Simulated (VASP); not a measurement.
# Electron bands of Cu₂O under strain

Cu₂O in the cubic space group Pn3̄m, with a = 4.260 Å. Calculated in VASP with the PBEsol functional (6 × 6 × 6 k-points). Changes of the cell edges count from the unstrained cell. Each panel has its zero at its own valence-band top.

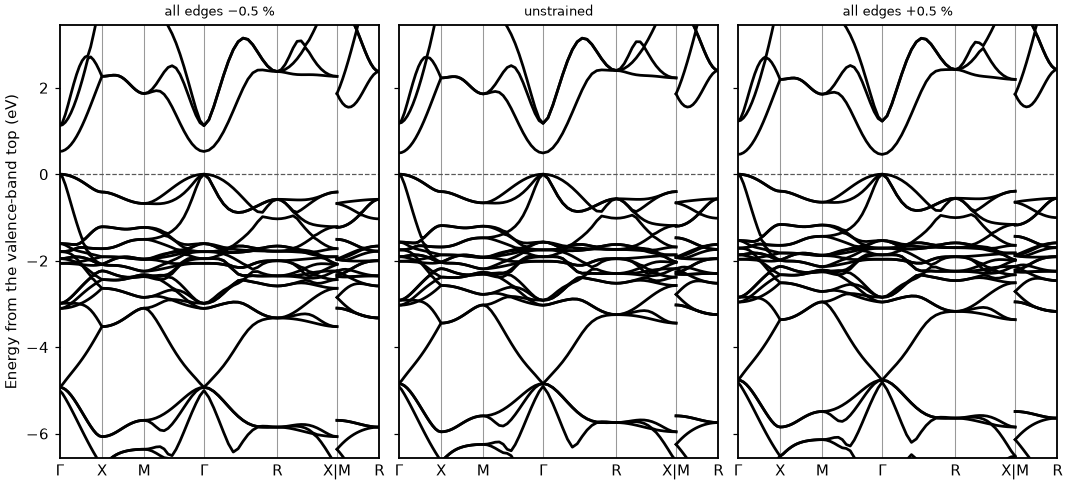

| cell | gap on the path (eV) | smallest vertical gap (eV) | valence top | conduction bottom |
| --- | --- | --- | --- | --- |
| all edges −0.5 % | 0.53 | 0.53 | Γ | Γ |
| unstrained | 0.49 | 0.49 | Γ | Γ |
| all edges +0.5 % | 0.46 | 0.46 | Γ | Γ |

The gap on this path is largest at all edges −0.5 %, 0.53 eV, and smallest at all edges +0.5 %, 0.46 eV. PBEsol as a rule gives too small a gap, so the measured one is probably larger.

Run times and hardware (VASP, SCF and bands, PBEsol, Cu2O, 6 atoms, k-mesh 6×6×6, cutoff 520 eV): 3 runs, 31 to 33 s each, on 4 MPI ranks of AMD EPYC 9R45 (Zen 5), shared host.
